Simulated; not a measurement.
**KZn26S27 (charge −1): field-gradient calculation (part 1 of 2)**

System: KZn26S27 (defect cell, 54 atoms in the cell, total charge −1).
Method: DFT, LDA, plane waves, PAW, no spin polarisation.

The structure derives from an entry of the Crystallography Open Database.

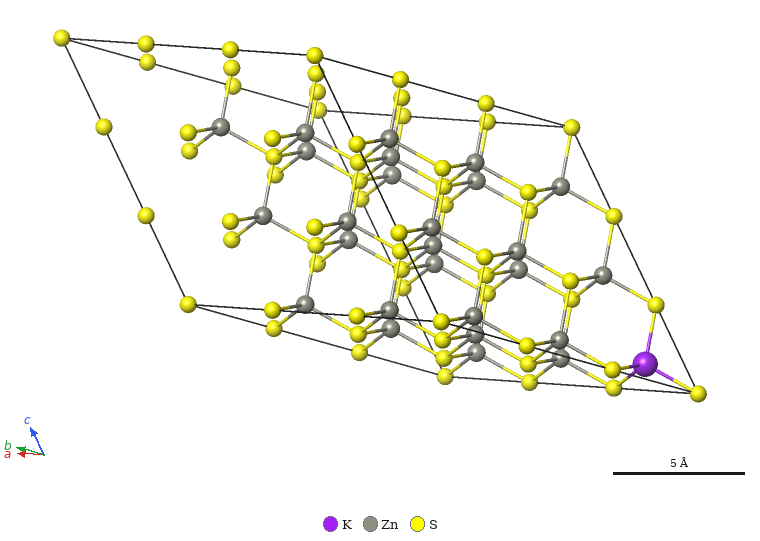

*The input geometry (ball-and-stick view of the cell of the calculation, seen at an oblique angle).*

Near neighbours in the crystal (not all of them lie inside the picture): K has 4 S at 2.34 Å; Zn has 4 S at 2.34 Å; S has 1 K at 2.34 Å and 3 Zn at 2.34 Å; S has 4 Zn at 2.34 Å.

Input file:
```yaml
crystal:
  lattice:
    - [0.0, 8.106, 8.106]
    - [8.106, 0.0, 8.106]
    - [8.106, 8.106, 0.0]
  atoms:
    - { symbol: K, position: [0.0833333333, 0.0833333333, 0.0833333333] }
    - { symbol: Zn, position: [0.0833333333, 0.0833333333, 0.4166666667] }
    - { symbol: Zn, position: [0.0833333333, 0.0833333333, 0.75] }
    - { symbol: Zn, position: [0.0833333333, 0.4166666667, 0.0833333333] }
    - { symbol: Zn, position: [0.0833333333, 0.4166666667, 0.4166666667] }
    - { symbol: Zn, position: [0.0833333333, 0.4166666667, 0.75] }
    - { symbol: Zn, position: [0.0833333333, 0.75, 0.0833333333] }
    - { symbol: Zn, position: [0.0833333333, 0.75, 0.4166666667] }
    - { symbol: Zn, position: [0.0833333333, 0.75, 0.75] }
    - { symbol: Zn, position: [0.4166666667, 0.0833333333, 0.0833333333] }
    - { symbol: Zn, position: [0.4166666667, 0.0833333333, 0.4166666667] }
    - { symbol: Zn, position: [0.4166666667, 0.0833333333, 0.75] }
    - { symbol: Zn, position: [0.4166666667, 0.4166666667, 0.0833333333] }
    - { symbol: Zn, position: [0.4166666667, 0.4166666667, 0.4166666667] }
    - { symbol: Zn, position: [0.4166666667, 0.4166666667, 0.75] }
    - { symbol: Zn, position: [0.4166666667, 0.75, 0.0833333333] }
    - { symbol: Zn, position: [0.4166666667, 0.75, 0.4166666667] }
    - { symbol: Zn, position: [0.4166666667, 0.75, 0.75] }
    - { symbol: Zn, position: [0.75, 0.0833333333, 0.0833333333] }
    - { symbol: Zn, position: [0.75, 0.0833333333, 0.4166666667] }
    - { symbol: Zn, position: [0.75, 0.0833333333, 0.75] }
    - { symbol: Zn, position: [0.75, 0.4166666667, 0.0833333333] }
    - { symbol: Zn, position: [0.75, 0.4166666667, 0.4166666667] }
    - { symbol: Zn, position: [0.75, 0.4166666667, 0.75] }
    - { symbol: Zn, position: [0.75, 0.75, 0.0833333333] }
    - { symbol: Zn, position: [0.75, 0.75, 0.4166666667] }
    - { symbol: Zn, position: [0.75, 0.75, 0.75] }
    - { symbol: S, position: [0.0, 0.0, 0.0] }
    - { symbol: S, position: [0.0, 0.0, 0.3333333333] }
    - { symbol: S, position: [0.0, 0.0, 0.6666666667] }
    - { symbol: S, position: [0.0, 0.3333333333, 0.0] }
    - { symbol: S, position: [0.0, 0.3333333333, 0.3333333333] }
    - { symbol: S, position: [0.0, 0.3333333333, 0.6666666667] }
    - { symbol: S, position: [0.0, 0.6666666667, 0.0] }
    - { symbol: S, position: [0.0, 0.6666666667, 0.3333333333] }
    - { symbol: S, position: [0.0, 0.6666666667, 0.6666666667] }
    - { symbol: S, position: [0.3333333333, 0.0, 0.0] }
    - { symbol: S, position: [0.3333333333, 0.0, 0.3333333333] }
    - { symbol: S, position: [0.3333333333, 0.0, 0.6666666667] }
    - { symbol: S, position: [0.3333333333, 0.3333333333, 0.0] }
    - { symbol: S, position: [0.3333333333, 0.3333333333, 0.3333333333] }
    - { symbol: S, position: [0.3333333333, 0.3333333333, 0.6666666667] }
    - { symbol: S, position: [0.3333333333, 0.6666666667, 0.0] }
    - { symbol: S, position: [0.3333333333, 0.6666666667, 0.3333333333] }
    - { symbol: S, position: [0.3333333333, 0.6666666667, 0.6666666667] }
    - { symbol: S, position: [0.6666666667, 0.0, 0.0] }
    - { symbol: S, position: [0.6666666667, 0.0, 0.3333333333] }
    - { symbol: S, position: [0.6666666667, 0.0, 0.6666666667] }
    - { symbol: S, position: [0.6666666667, 0.3333333333, 0.0] }
    - { symbol: S, position: [0.6666666667, 0.3333333333, 0.3333333333] }
    - { symbol: S, position: [0.6666666667, 0.3333333333, 0.6666666667] }
    - { symbol: S, position: [0.6666666667, 0.6666666667, 0.0] }
    - { symbol: S, position: [0.6666666667, 0.6666666667, 0.3333333333] }
    - { symbol: S, position: [0.6666666667, 0.6666666667, 0.6666666667] }
total_charge: -1
kpoints:
  mp_grid: { grid: [2, 2, 2] }
scf:
  occupations: { method: fermi_dirac, width: 0.01 }
hamiltonian:
  xc: lda
  pseudopotentials: { kind: paw }
output:
  forces: true
  stress: true
  populations: true
  efg:
    quadrupole_moments_barn: { K: 0.0603, Zn: 0.122, S: -0.0694 }
    contact_densities: true
```

Machine: 4 threads of Arm Neoverse V1, 24 GiB of memory available, shared host.

Launch command:
```bash
dft run input.yaml --threads 4 --pin off --max-ram 8192MiB --backend cpu --events-out ev --progress --plain --runs-dir out
```

The program's output:
```
Engine: dft, aarch64-unknown-linux-gnu
Pseudopotentials: kind: paw
Pseudopotential: K, paw, valence charge 9, recommended cutoff 420 eV (normal), K.paw
Pseudopotential: Zn, paw, valence charge 12, recommended cutoff 420 eV (normal), Zn.paw
Pseudopotential: S, paw, valence charge 6, recommended cutoff 420 eV (normal), S.paw
Functional definition: SPW92
  exchange = slater_x
  correlation = pw_c
Crystal: 54 atoms, lattice volume = 1065.246 Å³
Basis set: ecut = 420 eV, 20827 PW (Γ)
Bands: 296, of which v1, the nominal top of the filled ones, is band 242 counted from 1 (241 counted from 0)
Symmetry: 24 space group operations
Space group: F-43m (ITA 216), of the structure as read, at distance tolerance 1.0e-4 Å
k-points: 3 of 8
Non-local potential: K, projectors of the file, l = 0: 3, l = 1: 2, l = 2: 2
Non-local potential: Zn, projectors of the file, l = 0: 2, l = 1: 2, l = 2: 3, l = 3: 1
Non-local potential: S, projectors of the file, l = 0: 2, l = 1: 2, l = 2: 2
PAW form: soft (Blöchl's): semilocal exchange-correlation on the pseudo side does not see the compensation charge
PAW frozen core: K, regenerated for the run's functional, and the local potential with it (the file was generated under x = pbe(κ = 0.804, μ = 0.2195149727645171), c = pbe(β = 0.06672455060314922))
PAW frozen core: Zn, regenerated for the run's functional, and the local potential with it (the file was generated under x = pbe(κ = 0.804, μ = 0.2195149727645171), c = pbe(β = 0.06672455060314922))
PAW frozen core: S, regenerated for the run's functional, and the local potential with it (the file was generated under x = pbe(κ = 0.804, μ = 0.2195149727645171), c = pbe(β = 0.06672455060314922))
PAW one-centre angular grid: K, 110 points (default); XC on 64 Gauss nodes
PAW one-centre angular grid: Zn, 590 points (default); XC on 64 Gauss nodes
PAW one-centre angular grid: S, 110 points (default); XC on 64 Gauss nodes
Initial density: superposition of atomic densities (neutral atoms scaled as one to the charged cell's electrons: chi_scale 0, normalization atom), corrected by the library's trained network
Initial wavefunctions: pseudopotential atomic-orbital guess
Functional: x = slater, c = lda
SCF iter   1: F=—  HF=-109409.800302 eV  |F-HF|=—  |Δ(HF+E_count)|=         —  Δρ=1.44e-2  dr2=1.28e0  ethr=1.77e-3  ⟨swp⟩=6.3  Hψ=3715  notcnv=0  defer=35
preconditioner: auto → Resta (q_TF=auto, 2.392 Å⁻¹)  ε∞=6.7  [insulator: Δε(μ)=1.609 eV  Ē_g=10.430 eV  σ=0.010 eV  W_gap=1.00  n_scr=258 (ndim 8)  ℏωp=25.0 eV  f_vac=0.028  D(μ)=0.00/eV (n_scr^D=0)  ε∞_Penn≈6.7]
SCF iter   2: F=—  HF=-109409.447750 eV  |F-HF|=—  |Δ(HF+E_count)|=   3.53e-1  Δρ=3.09e-3  dr2=1.40e-1  ethr=2.64e-4  ⟨swp⟩=2.3  Hψ=1678  notcnv=0  defer=141
SCF iter   3: F=—  HF=-109409.369664 eV  |F-HF|=—  |Δ(HF+E_count)|=   7.81e-2  Δρ=2.96e-3  dr2=7.63e-2  ethr=2.89e-5  ⟨swp⟩=2.3  Hψ=1405  notcnv=0  defer=141
SCF iter   4: F=—  HF=-109409.347749 eV  |F-HF|=—  |Δ(HF+E_count)|=   2.19e-2  Δρ=6.88e-4  dr2=5.11e-3  ethr=1.58e-5  ⟨swp⟩=2.3  Hψ=1402  notcnv=0  defer=141
SCF iter   5: F=—  HF=-109409.348932 eV  |F-HF|=—  |Δ(HF+E_count)|=   1.18e-3  Δρ=1.15e-4  dr2=1.55e-4  ethr=1.06e-6  ⟨swp⟩=2.0  Hψ=1325  notcnv=0  defer=141
SCF iter   6: F=—  HF=-109409.348981 eV  |F-HF|=—  |Δ(HF+E_count)|=   4.88e-5  Δρ=5.96e-5  dr2=3.37e-5  ethr=3.21e-8  ⟨swp⟩=2.0  Hψ=1459  notcnv=0  defer=141
SCF iter   7: F=—  HF=-109409.349670 eV  |F-HF|=—  |Δ(HF+E_count)|=   6.89e-4  Δρ=6.97e-5  dr2=3.12e-5  ethr=6.97e-9  ⟨swp⟩=2.0  Hψ=1526  notcnv=0  defer=141
SCF iter   8: F=—  HF=-109409.349652 eV  |F-HF|=—  |Δ(HF+E_count)|=   1.80e-5  Δρ=7.98e-6  dr2=7.75e-7  ethr=6.45e-9  ⟨swp⟩=2.0  Hψ=1372  notcnv=0  defer=141
SCF iter   9: F=—  HF=-109409.349652 eV  |F-HF|=—  |Δ(HF+E_count)|=   9.66e-8  Δρ=2.82e-6  dr2=1.00e-7  ethr=1.60e-10  ⟨swp⟩=2.0  Hψ=1459  notcnv=0  defer=141
SCF iter  10: F=-109409.349652 eV  HF=-109409.349652 eV  |F-HF|=5.52e-9  |Δ(HF+E_count)|=   3.10e-8  Δρ=7.54e-7  dr2=1.17e-8  ethr=2.07e-11  ⟨swp⟩=15.0  Hψ=4961  notcnv=0
SCF 1 converged in 10 iterations: F = -109409.349652 eV  dr2 = 1.17e-8
  greatest PAW one-centre occupation: 0.987 electrons in one spin orbital (limit 2), on the K atom at site 0 (counted from 0), in its partial waves of l = 0
```

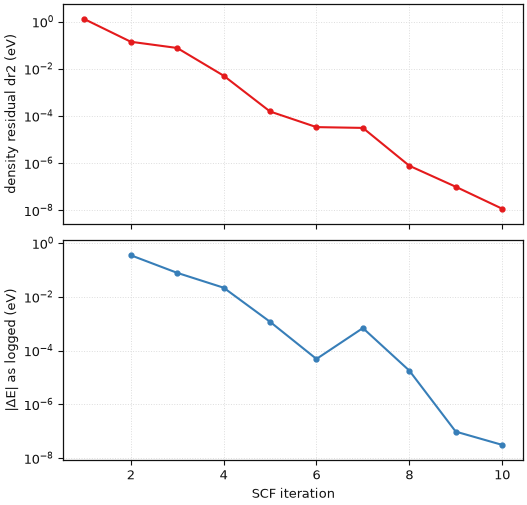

*Convergence of the self-consistent field: density residual dr2 and size of the energy change against the SCF iteration.*

The residual falls at every step.

```
SCF converged after 10 iterations
Free energy (F): -109409.349652 eV
Harris-Foulkes:  -109409.349652 eV  (|F-HF|=5.52e-9)
Internal energy: -109409.349652 eV  (E = F + TS)
E sigma→0 (E₀):  -109409.349652 eV
Fermi energy:    6.580917 eV
--- Per-component energies (eV) ---
  E_band       = -96.447249
  E_kinetic    = 6596.768028
  E_local      = -53905.486647  (includes V_loc(G=0)·N_el)
  E_nonlocal   = 16856.897621
  E_hartree    = 22419.506975
  E_xc         = -6267.411092
  E_vxc        = -3940.083973  (∫ρ·V_xc dr)
  E_paw        = -61773.201945  (= ΣΔE_a)
  E_vpaw       = -10543.536654  (= ΣTr[D̂ρ^β])
  E_aug_tail   = -0.009373  (compensation charges beyond the density's cutoff)
  E_ewald      = -33381.292727
  E_core_change = 44.879508  (= ΣΔE_core)
  E_smearing   = -0.000000  (= −TS)
  E_closure    = 0.000000  (closes the sum)
  E_deformation_potential = -11.991707  (in the stress; not in F)
  Σ components = -109409.349652   (vs F -109409.349652, Δ=0.00e0)
--- Forces (eV/Å), atoms counted from 1 ---
  atom   1  K     -0.00000000     0.00000000    -0.00000000
  atom   2  Zn    -0.14441211    -0.14441211    -0.37574486
  atom   3  Zn     0.14441211     0.14441211    -0.37574486
  atom   4  Zn    -0.14441211    -0.37574486    -0.14441211
  atom   5  Zn     0.04054057    -0.04054057    -0.04054057
  atom   6  Zn     0.37574486     0.14441211    -0.14441211
  atom   7  Zn     0.14441211    -0.37574486     0.14441211
  atom   8  Zn     0.37574486    -0.14441211     0.14441211
  atom   9  Zn     0.06399926    -0.06399926    -0.06399926
  atom  10  Zn    -0.37574486    -0.14441211    -0.14441211
  atom  11  Zn    -0.04054057     0.04054057    -0.04054057
  atom  12  Zn     0.14441211     0.37574486    -0.14441211
  atom  13  Zn    -0.04054057    -0.04054057     0.04054057
  atom  14  Zn     0.04054057     0.04054057     0.04054057
  atom  15  Zn    -0.00000000     0.00000000    -0.05743084
  atom  16  Zn     0.14441211    -0.14441211     0.37574486
  atom  17  Zn    -0.00000000    -0.05743084     0.00000000
  atom  18  Zn     0.05743084     0.00000000     0.00000000
  atom  19  Zn    -0.37574486     0.14441211     0.14441211
  atom  20  Zn    -0.14441211     0.37574486     0.14441211
  atom  21  Zn    -0.06399926     0.06399926    -0.06399926
  atom  22  Zn    -0.14441211     0.14441211     0.37574486
  atom  23  Zn    -0.05743084     0.00000000     0.00000000
  atom  24  Zn    -0.00000000     0.05743084     0.00000000
  atom  25  Zn    -0.06399926    -0.06399926     0.06399926
  atom  26  Zn    -0.00000000     0.00000000     0.05743084
  atom  27  Zn     0.06399926     0.06399926     0.06399926
  atom  28  S     -2.57666315    -2.57666315    -2.57666315
  atom  29  S      2.57666315     2.57666315    -2.57666315
  atom  30  S      0.00000000    -0.00000000     0.07619218
  atom  31  S      2.57666315    -2.57666315     2.57666315
  atom  32  S      0.07069214     0.04474814     0.04474814
  atom  33  S     -0.04474814    -0.07069214     0.04474814
  atom  34  S      0.00000000     0.07619218    -0.00000000
  atom  35  S     -0.04474814     0.04474814    -0.07069214
  atom  36  S     -0.07619218    -0.00000000     0.00000000
  atom  37  S     -2.57666315     2.57666315     2.57666315
  atom  38  S      0.04474814     0.07069214     0.04474814
  atom  39  S     -0.07069214    -0.04474814     0.04474814
  atom  40  S      0.04474814     0.04474814     0.07069214
  atom  41  S      0.00000000    -0.00000000    -0.00000000
  atom  42  S     -0.04474814    -0.04474814     0.07069214
  atom  43  S     -0.07069214     0.04474814    -0.04474814
  atom  44  S     -0.04474814     0.07069214    -0.04474814
  atom  45  S     -0.01964252     0.01964252     0.01964252
  atom  46  S      0.07619218    -0.00000000     0.00000000
  atom  47  S      0.04474814    -0.04474814    -0.07069214
  atom  48  S      0.00000000    -0.07619218    -0.00000000
  atom  49  S      0.04474814    -0.07069214    -0.04474814
  atom  50  S      0.07069214    -0.04474814    -0.04474814
  atom  51  S      0.01964252    -0.01964252     0.01964252
  atom  52  S      0.00000000    -0.00000000    -0.07619218
  atom  53  S      0.01964252     0.01964252    -0.01964252
  atom  54  S     -0.01964252    -0.01964252    -0.01964252
  max |Σ_I F_I| component: 7.95e-16 eV/Å
--- Stress (GPa, compression-positive) ---
       -2.438050       0.000000      -0.000000
       -0.000000      -2.438050       0.000000
       -0.000000       0.000000      -2.438050
  P = ⅓ Tr σ = -2.4381 GPa (-24.381 kbar)
--- PAW observables at the nuclei: V_zz in 10²¹ V/m², potentials from the cell's mean, atoms counted from 1 ---
  atom   1  K  V_zz =    +0.000000   η = 0.0000   by run symmetry: forbidden   C_q = +0.0000 MHz
            electrostatic potential = -2069.618805 V   contact ρ = 34524.270072 e/Å³
  atom   2  Zn V_zz =    -0.952867   η = 0.8603   by run symmetry: allowed   C_q = -2.8109 MHz
            electrostatic potential = -3941.556339 V   contact ρ = 165742.102931 e/Å³
  atom   3  Zn V_zz =    -0.952867   η = 0.8603   by run symmetry: allowed   C_q = -2.8109 MHz
            electrostatic potential = -3941.556339 V   contact ρ = 165742.102931 e/Å³
  atom   4  Zn V_zz =    -0.952867   η = 0.8603   by run symmetry: allowed   C_q = -2.8109 MHz
            electrostatic potential = -3941.556339 V   contact ρ = 165742.102931 e/Å³
  atom   5  Zn V_zz =    +0.217797   η = 0.0000   by run symmetry: allowed   C_q = +0.6425 MHz
            electrostatic potential = -3941.360122 V   contact ρ = 165742.199952 e/Å³
  atom   6  Zn V_zz =    -0.952867   η = 0.8603   by run symmetry: allowed   C_q = -2.8109 MHz
            electrostatic potential = -3941.556339 V   contact ρ = 165742.102931 e/Å³
  atom   7  Zn V_zz =    -0.952867   η = 0.8603   by run symmetry: allowed   C_q = -2.8109 MHz
            electrostatic potential = -3941.556339 V   contact ρ = 165742.102931 e/Å³
  atom   8  Zn V_zz =    -0.952867   η = 0.8603   by run symmetry: allowed   C_q = -2.8109 MHz
            electrostatic potential = -3941.556339 V   contact ρ = 165742.102931 e/Å³
  atom   9  Zn V_zz =    +0.328729   η = 0.0000   by run symmetry: allowed   C_q = +0.9697 MHz
            electrostatic potential = -3941.405967 V   contact ρ = 165741.996610 e/Å³
  atom  10  Zn V_zz =    -0.952867   η = 0.8603   by run symmetry: allowed   C_q = -2.8109 MHz
            electrostatic potential = -3941.556339 V   contact ρ = 165742.102931 e/Å³
  atom  11  Zn V_zz =    +0.217797   η = 0.0000   by run symmetry: allowed   C_q = +0.6425 MHz
            electrostatic potential = -3941.360122 V   contact ρ = 165742.199952 e/Å³
  atom  12  Zn V_zz =    -0.952867   η = 0.8603   by run symmetry: allowed   C_q = -2.8109 MHz
            electrostatic potential = -3941.556339 V   contact ρ = 165742.102931 e/Å³
  atom  13  Zn V_zz =    +0.217797   η = 0.0000   by run symmetry: allowed   C_q = +0.6425 MHz
            electrostatic potential = -3941.360122 V   contact ρ = 165742.199952 e/Å³
  atom  14  Zn V_zz =    +0.217797   η = 0.0000   by run symmetry: allowed   C_q = +0.6425 MHz
            electrostatic potential = -3941.360122 V   contact ρ = 165742.199952 e/Å³
  atom  15  Zn V_zz =    -0.113673   η = 0.8933   by run symmetry: allowed   C_q = -0.3353 MHz
            electrostatic potential = -3941.319051 V   contact ρ = 165742.066377 e/Å³
  atom  16  Zn V_zz =    -0.952867   η = 0.8603   by run symmetry: allowed   C_q = -2.8109 MHz
            electrostatic potential = -3941.556339 V   contact ρ = 165742.102931 e/Å³
  atom  17  Zn V_zz =    -0.113673   η = 0.8933   by run symmetry: allowed   C_q = -0.3353 MHz
            electrostatic potential = -3941.319051 V   contact ρ = 165742.066377 e/Å³
  atom  18  Zn V_zz =    -0.113673   η = 0.8933   by run symmetry: allowed   C_q = -0.3353 MHz
            electrostatic potential = -3941.319051 V   contact ρ = 165742.066377 e/Å³
  atom  19  Zn V_zz =    -0.952867   η = 0.8603   by run symmetry: allowed   C_q = -2.8109 MHz
            electrostatic potential = -3941.556339 V   contact ρ = 165742.102931 e/Å³
  atom  20  Zn V_zz =    -0.952867   η = 0.8603   by run symmetry: allowed   C_q = -2.8109 MHz
            electrostatic potential = -3941.556339 V   contact ρ = 165742.102931 e/Å³
  atom  21  Zn V_zz =    +0.328729   η = 0.0000   by run symmetry: allowed   C_q = +0.9697 MHz
            electrostatic potential = -3941.405967 V   contact ρ = 165741.996610 e/Å³
  atom  22  Zn V_zz =    -0.952867   η = 0.8603   by run symmetry: allowed   C_q = -2.8109 MHz
            electrostatic potential = -3941.556339 V   contact ρ = 165742.102931 e/Å³
  atom  23  Zn V_zz =    -0.113673   η = 0.8933   by run symmetry: allowed   C_q = -0.3353 MHz
            electrostatic potential = -3941.319051 V   contact ρ = 165742.066377 e/Å³
  atom  24  Zn V_zz =    -0.113673   η = 0.8933   by run symmetry: allowed   C_q = -0.3353 MHz
            electrostatic potential = -3941.319051 V   contact ρ = 165742.066377 e/Å³
  atom  25  Zn V_zz =    +0.328729   η = 0.0000   by run symmetry: allowed   C_q = +0.9697 MHz
            electrostatic potential = -3941.405967 V   contact ρ = 165741.996610 e/Å³
  atom  26  Zn V_zz =    -0.113673   η = 0.8933   by run symmetry: allowed   C_q = -0.3353 MHz
```

Timing: the run behind this (54 atoms in its input) took 40 s of wall time on 4 threads of Arm Neoverse V1. The machine was shared, so the time is rough. The program was a development build.
